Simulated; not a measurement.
## BaTe: what the settings do to the optical spectrum

How far do the settings move the optical read-outs of BaTe? The cell comes from an older database entry, whose edges can differ from later determinations, mostly by under a per cent.

Program: an electronic-structure code. Level of theory: DFT, PBE, plane-wave PAW, default files, scalar-relativistic, independent-particle optical response without local fields. Results are calculated unless marked as measured.

The database entry behind the starting cell differs from later determinations by our own check (about 2.5 % short), so it need not match the best structure at ambient conditions.

In doubt: masses and optical values from hybrid runs of this build are listed as unsure, which bears on optical spectra.

## (1) The structure

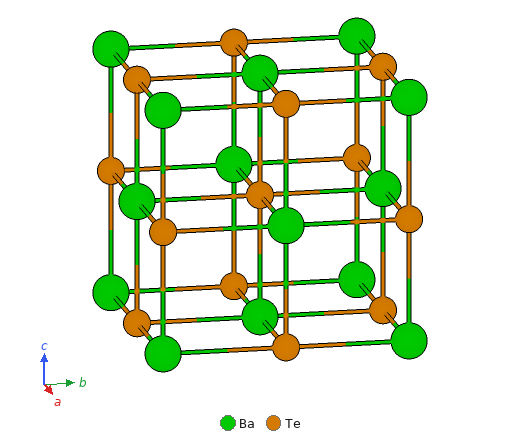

The starting structure, seen slightly off an axis (barium green, tellurium orange). This picture shows the conventional cell, with its axes. Some periodic images of atoms are drawn too.

As a file:

```cif
data_structure
_symmetry_space_group_name_H-M 'Fm-3m'
_symmetry_Int_Tables_number 225
_cell_length_a 6.8200
_cell_length_b 6.8200
_cell_length_c 6.8200
_cell_angle_alpha 90.000
_cell_angle_beta 90.000
_cell_angle_gamma 90.000
_cell_volume 317.21
loop_
_atom_site_label
_atom_site_type_symbol
_atom_site_symmetry_multiplicity
_atom_site_Wyckoff_symbol
_atom_site_fract_x
_atom_site_fract_y
_atom_site_fract_z
_atom_site_occupancy
Ba1 Ba 4 a 0.00000 0.00000 0.00000 1
Te1 Te 4 b 0.50000 0.00000 0.00000 1
```

## (2) Spectrum

With the density converged, the vertical transitions are summed over the zone.

Contents of input.yaml:

```yaml
crystal:
  lattice:
    - [0.0, 3.41, 3.41]
    - [3.41, 0.0, 3.41]
    - [3.41, 3.41, 0.0]
  atoms:
    - { symbol: Ba, position: [0.0, 0.0, 0.0] }
    - { symbol: Te, position: [0.5, 0.5, 0.5] }
kpoints:
  mp_grid: { grid: [6, 6, 6] }
scf:
  occupations: { method: fixed }
hamiltonian:
  xc: pbe
  pseudopotentials: { kind: paw }
output:
  optics:
    e_range: [0, 20]
    de: 0.05
    sigma: 0.15
    nscf_kmesh: { grid: [8, 8, 8] }
    bands: { spectra_wanted_up_to: 20 }
```

Launch:

```
dft run input.yaml --threads 4 --pin off --max-ram 8192MiB --backend cpu --events-out ev --progress --plain --runs-dir out
```

Numbers of over 12 decimals in the logs are rounded to 6 here.

The log of the run:

```text
[...]
Crystal: 2 atoms, lattice volume = 79.304 Å³
Basis set: ecut = 420 eV, 1471 PW (Γ)
Bands: 17, of which v1, the nominal top of the filled ones, is band 13 counted from 1 (12 counted from 0)
[...]
Space group: Fm-3m (ITA 225), of the structure as read, at distance tolerance 4.3e-5 Å
k-points: 16 of 216
[...]
preconditioner: auto → none  [insulator: Δε(μ)=1.403 eV  Ē_g=11.325 eV  n_scr=14 (ndim 8)  ℏωp=15.6 eV  f_vac=0.005  ε∞_Penn≈2.9]
[...]
SCF 1 converged in 7 iterations: F = -12933.041885 eV  dr2 = 8.45e-13
[...]
SCF converged after 7 iterations
Free energy (F): -12933.041885 eV
[...]
Fermi energy:    7.232026 eV
[...]
(head of the table of spectra)
# eps_inf(xx yy zz) = 6.987534 6.987534 6.987534
# eps_inf_bands = all
# eps_inf_summed_bands(xx yy zz) = 6.954382 6.954382 6.954382
# eps_inf_completed(xx yy zz) = 6.987534 6.987534 6.987534
# k_sum = mesh_cells
# eps2_relative_error = 0.0012
# eps_inf_relative_error = 0.0037
# f_sum_n_eff(xx yy zz) = 20.083189 20.083189 20.083189 of n_electrons = 26.000000
# f_sum_n_eff_momentum_only(xx yy zz) = 14.266263 14.266263 14.266263
# n_bands = 52
# n_bands_set_by = photon_energy
# valid_up_to_ev = 25.607168
# evaluated_top_ev = 64.100000
# all_electron_strengths = true
# band_completion = completed
# lanczos_steps = 6
# wanted_up_to_ev = 20.000000
# change_inside_cells = 0.0002 (estimated)
```

It took 5.9 s on 4 threads of Intel Xeon 6975P-C (Granite Rapids), shared host; peak memory 0.92 GiB; 22 s of CPU time.

This step gave:

| Quantity | Value |
| --- | --- |
| electronic dielectric constant ε∞, mean over x, y and z (by symmetry where fewer were run) | 6.988 |
| absorption onset, first axis (α over 10⁴ cm⁻¹, or the direct gap if that lies higher) | 1.769 eV |
| main peak of Im epsilon, first axis | 5.148 eV |
| photocurrent from vertical transitions in a film 500 nm thick on a perfect mirror (two passes), AM1.5G, no front reflection, all carriers collected | 20.39 mA/cm² |
| least direct gap on the mesh | 1.769 eV |
| bands summed | 52 |
| spectra valid up to | 25.61 eV |
| program's estimate of the k-sum error in Im epsilon | 0.12 % |
| electrons in the f-sum | 20.08 |

Table of Im ε, any direction by photon energy; read off at these points:

| photon energy (eV) | Im ε, any direction |
| --- | --- |
| 1.0 | 0 |
| 2.0 | 2.54 |
| 3.0 | 4.56 |
| 4.0 | 6.93 |
| 5.0 | 9.27 |
| 5.2 | 9.39 |
| 6.0 | 8.38 |
| 7.0 | 4.88 |
| 8.0 | 1.80 |
| 9.0 | 1.49 |
| 10.0 | 0.643 |
| 11.0 | 0.912 |
| 11.2 | 1.59 |
| 12.0 | 0.749 |
| 13.0 | 0.842 |
| 14.0 | 1.03 |
| 15.0 | 1.19 |
| 16.0 | 1.50 |
| 17.0 | 2.50 |
| 17.2 | 2.60 |
| 18.0 | 2.06 |
| 19.0 | 0.459 |
| 20.0 | 0.777 |

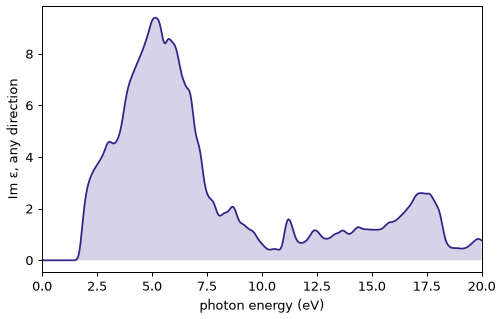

Im ε, any direction, plotted against photon energy.

## (3) Base functional on a coarse mesh, 6×6×6

A hybrid is affordable only on a coarse mesh and without interpolation, so the base functional is run as a yardstick in that way too.

input.yaml, the sections that differ from step 2:

```yaml
kpoints:
  mp_grid: { grid: [4, 4, 4] }
scf:
  occupations: { method: fixed }
  n_extra_bands: 12
output:
  optics:
    e_range: [0, 12]
    de: 0.05
    sigma: 0.2
    nscf_kmesh: { grid: [6, 6, 6] }
    kdotp_interpolation: "off"
    bands: scf
# crystal, hamiltonian: as in step 2
```

The log of the run:

```text
[...]
Crystal: 2 atoms, lattice volume = 79.304 Å³
Basis set: ecut = 420 eV, 1471 PW (Γ)
Bands: 25, of which v1, the nominal top of the filled ones, is band 13 counted from 1 (12 counted from 0)
[...]
k-points: 8 of 64
[...]
SCF 1 converged in 9 iterations: F = -12933.031319 eV  dr2 = 6.13e-12
[...]
SCF converged after 9 iterations
Free energy (F): -12933.031319 eV
[...]
Fermi energy:    7.240056 eV
[...]
(head of the table of spectra)
# eps_inf(xx yy zz) = 6.905947 6.905947 6.905947
# eps_inf_bands = summed_by_request
# eps_inf_summed_bands(xx yy zz) = 6.905947 6.905947 6.905947
# k_sum = mesh_points (output.optics.kdotp_interpolation: off)
# eps_inf_relative_error = 0.0593
# f_sum_n_eff(xx yy zz) = 13.478690 13.478690 13.478690 of n_electrons = 26.000000
# f_sum_n_eff_momentum_only(xx yy zz) = 11.414030 11.414030 11.414030
# n_bands = 25
# valid_up_to_ev = 8.719189
# loss_band_truncation_warned_of = loss_summed_bands_xx loss_summed_bands_yy loss_summed_bands_zz
# evaluated_top_ev = 45.300000
# all_electron_strengths = true
```

The job ended after 0.98 s (4 threads; peak memory 0.47 GiB; 2.8 s of CPU time).

This step gave:

* electronic dielectric constant ε∞, mean over x, y and z (by symmetry where fewer were run): 6.906
* least direct gap on the mesh: 1.763 eV
* bands summed: 25
* spectra valid up to: 8.719 eV
* electrons in the f-sum: 13.48

The sum runs over mesh points 0.27 Å⁻¹ apart with no interpolation, so peaks are partly noise of the mesh and static values carry its error.

The runs together. Im ε against photon energy; read off at these points:

| photon energy (eV) | base run | base functional on a coarse mesh, 6×6×6 |
| --- | --- | --- |
| 0.0 | 0 | 0 |
| 2.0 | 2.54 | 3.35 |
| 4.0 | 6.93 | 5.90 |
| 5.2 | 9.39 | 10.9 |
| 6.0 | 8.38 | 7.01 |
| 6.7 | 6.57 | 9.16 |
| 8.0 | 1.80 | 1.50 |
| 10.0 | 0.643 | - |
| 11.2 | 1.59 | - |
| 12.0 | 0.749 | - |
| 14.0 | 1.03 | - |
| 16.0 | 1.50 | - |
| 17.2 | 2.60 | - |
| 18.0 | 2.06 | - |
| 20.0 | 0.777 | - |

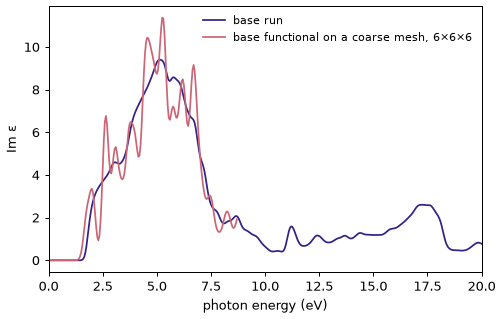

Im ε, plotted against photon energy.

ε∞ goes from 6.99 to 6.91 and the least direct gap goes from 1.77 to 1.76 eV, in 17 % of the base run's time. The lines are 0.2 eV wide here and 0.15 eV there, which moves peaks by itself. This run lacks the estimate for the higher bands; the summed bands alone gave 6.95 in the other.

## (4) Hybrid HSE06

A hybrid functional mixes in exact exchange, which opens the gap towards quasiparticle values at a higher cost.

This step: DFT, HSE06, plane-wave PAW, default files, scalar-relativistic, independent-particle optical response without local fields.

input.yaml, as its differences from that of step 3:

```diff
@@ -14,3 +14,3 @@
 hamiltonian:
-  xc: pbe
+  xc: hse06
   pseudopotentials: { kind: paw }
@@ -22,3 +22,2 @@
     nscf_kmesh: { grid: [6, 6, 6] }
-    kdotp_interpolation: "off"
     bands: scf
```

The log of the run:

```text
[...]
Crystal: 2 atoms, lattice volume = 79.304 Å³
Basis set: ecut = 420 eV, 1471 PW (Γ)
Bands: 25, of which v1, the nominal top of the filled ones, is band 13 counted from 1 (12 counted from 0)
[...]
k-points: 8 of 64
[...]
SCF 3 converged in 7 iterations: F = -12942.658644 eV  dr2 = 8.71e-13
[...]
SCF 4 converged in 2 iterations: F = -12942.658644 eV  dr2 = 2.03e-12
[...]
Free energy (F): -12942.658644 eV
[...]
Fermi energy:    6.747936 eV
[...]
(head of the table of spectra)
# eps_inf(xx yy zz) = 5.474401 5.474401 5.474401
# eps_inf_bands = summed_by_request
# eps_inf_summed_bands(xx yy zz) = 5.474401 5.474401 5.474401
# k_sum = mesh_points (a hybrid's exchange is known at the k-points alone)
# f_sum_n_eff(xx yy zz) = 15.622429 15.622429 15.622429 of n_electrons = 26.000000
# f_sum_n_eff_momentum_only(xx yy zz) = 10.539188 10.539188 10.539188
# n_bands = 25
# valid_up_to_ev = 8.281586
[...]
# evaluated_top_ev = 50.050000
# all_electron_strengths = true
```

It took 2 min on 4 threads; peak memory 1.3 GiB; 7.4 min of CPU time.

Read-outs, printed or worked out from the files:

```
electronic dielectric constant ε∞, mean over x, y and z (by symmetry where fewer were run) : 5.474
least direct gap on the mesh                                                               : 2.499 eV
spectra valid up to                                                                        : 8.282 eV
electrons in the f-sum                                                                     : 15.62
```

The sum runs over mesh points 0.27 Å⁻¹ apart with no interpolation, so peaks are partly noise of the mesh and static values carry its error.

The runs together. Im ε against photon energy; read off at these points:

| photon energy (eV) | yardstick | hybrid HSE06 |
| --- | --- | --- |
| 1.00 | 0 | 0 |
| 1.50 | 0.347 | 0 |
| 2.00 | 3.35 | 0.00269 |
| 2.50 | 4.25 | 1.65 |
| 2.65 | 6.77 | 2.19 |
| 3.00 | 4.85 | 0.737 |
| 3.50 | 4.05 | 4.81 |
| 4.00 | 5.90 | 3.98 |
| 4.50 | 10.2 | 4.89 |
| 5.00 | 8.74 | 4.03 |
| 5.25 | 11.4 | 6.85 |
| 5.50 | 7.29 | 8.72 |
| 6.00 | 7.01 | 7.81 |
| 6.20 | 8.48 | 10.6 |
| 6.25 | 8.21 | 10.7 |
| 6.50 | 6.64 | 5.52 |
| 6.70 | 9.16 | 6.05 |
| 7.00 | 4.87 | 6.06 |
| 7.50 | 2.97 | 5.38 |
| 7.80 | 1.40 | 8.19 |
| 8.00 | 1.50 | 5.64 |
| 8.50 | 1.56 | - |

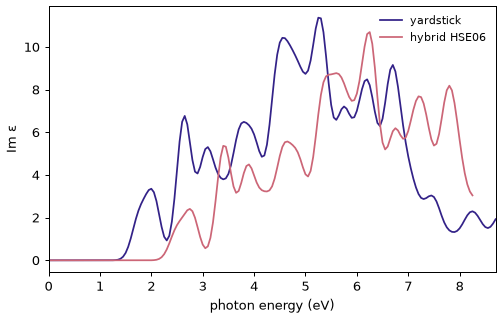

Im ε against photon energy.

Against “base functional on a coarse mesh, 6×6×6”: ε∞ goes from 6.91 to 5.47 and the least direct gap goes from 1.76 to 2.50 eV, at 120 times that run's time.

## (5) Functional LDA

Another local or semilocal functional on the same cell shows how much of the result is the choice of functional.

This step: DFT, LDA, plane-wave PAW, default files, scalar-relativistic, independent-particle optical response without local fields.

Contents of input.yaml:

```yaml
crystal:
  lattice:
    - [0.0, 3.41, 3.41]
    - [3.41, 0.0, 3.41]
    - [3.41, 3.41, 0.0]
  atoms:
    - { symbol: Ba, position: [0.0, 0.0, 0.0] }
    - { symbol: Te, position: [0.5, 0.5, 0.5] }
kpoints:
  mp_grid: { grid: [6, 6, 6] }
scf:
  occupations: { method: fixed }
hamiltonian:
  xc: lda
  pseudopotentials: { kind: paw }
output:
  optics:
    e_range: [0, 20]
    de: 0.05
    sigma: 0.15
    nscf_kmesh: { grid: [8, 8, 8] }
    bands: { spectra_wanted_up_to: 20 }
```

The log of the run:

```text
[...]
Crystal: 2 atoms, lattice volume = 79.304 Å³
Basis set: ecut = 420 eV, 1471 PW (Γ)
Bands: 17, of which v1, the nominal top of the filled ones, is band 13 counted from 1 (12 counted from 0)
[...]
k-points: 16 of 216
[...]
SCF 1 converged in 8 iterations: F = -12610.404057 eV  dr2 = 9.82e-12
[...]
SCF converged after 8 iterations
Free energy (F): -12610.404057 eV
[...]
Fermi energy:    6.959463 eV
[...]
(head of the table of spectra)
# eps_inf(xx yy zz) = 7.317346 7.317346 7.317346
# eps_inf_bands = all
# eps_inf_summed_bands(xx yy zz) = 7.283870 7.283870 7.283870
# eps_inf_completed(xx yy zz) = 7.317346 7.317346 7.317346
# k_sum = mesh_cells
# eps2_relative_error = 0.0014
# eps_inf_relative_error = 0.0037
# f_sum_n_eff(xx yy zz) = 20.098843 20.098843 20.098843 of n_electrons = 26.000000
# f_sum_n_eff_momentum_only(xx yy zz) = 14.268524 14.268524 14.268524
# n_bands = 52
# n_bands_set_by = photon_energy
# valid_up_to_ev = 25.480724
# evaluated_top_ev = 64.000000
# all_electron_strengths = true
# band_completion = completed
# lanczos_steps = 6
# wanted_up_to_ev = 20.000000
# change_inside_cells = 0.0002 (estimated)
```

Elapsed: 5.9 s, on 4 threads; peak memory 0.93 GiB.

Numbers from this step:

```
electronic dielectric constant ε∞, mean over x, y and z (by symmetry where fewer were run)                                                          : 7.317
absorption onset, first axis (α over 10⁴ cm⁻¹, or the direct gap if that lies higher)                                                               : 1.656 eV
main peak of Im epsilon, first axis                                                                                                                 : 5.166 eV
photocurrent from vertical transitions in a film 500 nm thick on a perfect mirror (two passes), AM1.5G, no front reflection, all carriers collected : 23.70 mA/cm²
least direct gap on the mesh                                                                                                                        : 1.656 eV
bands summed                                                                                                                                        : 52
spectra valid up to                                                                                                                                 : 25.48 eV
program's estimate of the k-sum error in Im epsilon                                                                                                 : 0.14 %
electrons in the f-sum                                                                                                                              : 20.10
```

The runs together. Im ε against photon energy; read off at these points:

| photon energy (eV) | base run | functional LDA |
| --- | --- | --- |
| 1.0 | 0 | 0 |
| 2.0 | 2.54 | 3.15 |
| 3.0 | 4.56 | 4.90 |
| 4.0 | 6.93 | 7.29 |
| 5.0 | 9.27 | 9.51 |
| 5.2 | 9.39 | 9.72 |
| 6.0 | 8.38 | 8.39 |
| 7.0 | 4.88 | 4.64 |
| 8.0 | 1.80 | 1.70 |
| 9.0 | 1.49 | 1.39 |
| 10.0 | 0.643 | 0.559 |
| 11.0 | 0.912 | 1.23 |
| 11.2 | 1.59 | 1.55 |
| 12.0 | 0.749 | 0.723 |
| 13.0 | 0.842 | 0.852 |
| 14.0 | 1.03 | 1.11 |
| 15.0 | 1.19 | 1.21 |
| 16.0 | 1.50 | 1.55 |
| 17.0 | 2.50 | 2.61 |
| 17.2 | 2.60 | 2.60 |
| 18.0 | 2.06 | 1.77 |
| 19.0 | 0.459 | 0.437 |
| 20.0 | 0.777 | 0.758 |

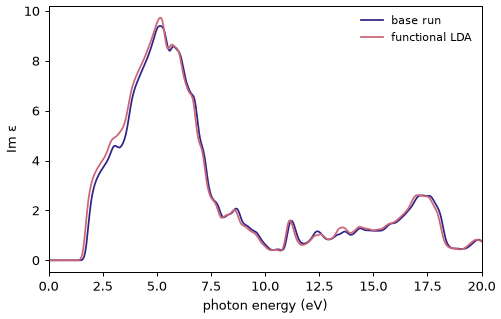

Im ε, plotted against photon energy.

ε∞ goes from 6.99 to 7.32, the least direct gap goes from 1.77 to 1.66 eV, the onset goes from 1.77 to 1.66 eV and the main peak goes from 5.15 to 5.17 eV, at about the same cost.

## (6) Functional r2SCAN

r2SCAN is a meta-GGA; through the kinetic-energy density it tends to open gaps somewhat over a GGA.

This step: DFT, r2SCAN, plane-wave PAW, default files, scalar-relativistic, independent-particle optical response without local fields.

input.yaml, as its differences from that of step 5:

```diff
@@ -13,3 +13,3 @@
 hamiltonian:
-  xc: lda
+  xc: r2scan
   pseudopotentials: { kind: paw }
```

The log of the run:

```text
[...]
Crystal: 2 atoms, lattice volume = 79.304 Å³
Basis set: ecut = 500 eV, 1989 PW (Γ), exchange–correlation on 144×144×144 points (64 copies of the dense FFT grid, shifted against one another)
Bands: 17, of which v1, the nominal top of the filled ones, is band 13 counted from 1 (12 counted from 0)
[...]
k-points: 16 of 216
[...]
SCF 1 converged in 8 iterations: F = -12963.424170 eV  dr2 = 4.56e-13
[...]
SCF converged after 8 iterations
Free energy (F): -12963.424170 eV
[...]
Fermi energy:    7.018252 eV
[...]
(head of the table of spectra)
# eps_inf(xx yy zz) = 6.039754 6.039754 6.039754
# eps_inf_bands = all
# eps_inf_summed_bands(xx yy zz) = 6.008397 6.008397 6.008397
# eps_inf_completed(xx yy zz) = 6.039754 6.039754 6.039754
# k_sum = mesh_cells
# eps2_relative_error = 0.0011
# eps_inf_relative_error = 0.0037
# f_sum_n_eff(xx yy zz) = 21.113426 21.113426 21.113426 of n_electrons = 26.000000
# f_sum_n_eff_momentum_only(xx yy zz) = 13.587109 13.587109 13.587109
# n_bands = 52
# n_bands_set_by = photon_energy
# valid_up_to_ev = 26.988928
# evaluated_top_ev = 66.350000
# all_electron_strengths = true
# band_completion = completed
# lanczos_steps = 7
# wanted_up_to_ev = 20.000000
# change_inside_cells = 0.0002 (estimated)
```

Wall time 9.3 s (4 threads); peak memory 1.1 GiB; 35 s of CPU time.

Numbers from this step:

| Item | Value |
| --- | --- |
| electronic dielectric constant ε∞, mean over x, y and z (by symmetry where fewer were run) | 6.040 |
| absorption onset, first axis (α over 10⁴ cm⁻¹, or the direct gap if that lies higher) | 2.125 eV |
| main peak of Im epsilon, first axis | 5.624 eV |
| photocurrent from vertical transitions in a film 500 nm thick on a perfect mirror (two passes), AM1.5G, no front reflection, all carriers collected | 11.93 mA/cm² |
| least direct gap on the mesh | 2.125 eV |
| spectra valid up to | 26.99 eV |
| program's estimate of the k-sum error in Im epsilon | 0.11 % |
| electrons in the f-sum | 21.11 |

(Part 1 of 2 ends here.)

[Logs are printed without paths, hosts, clocks, repeated set-up lines and the standing remarks that a program may print on its own settings, such as how far it seeks lower states.]

[Hosts, paths, dates, database ids (printed as entryN), source tags and the programs' standing remarks are cut or masked in the printed files.]
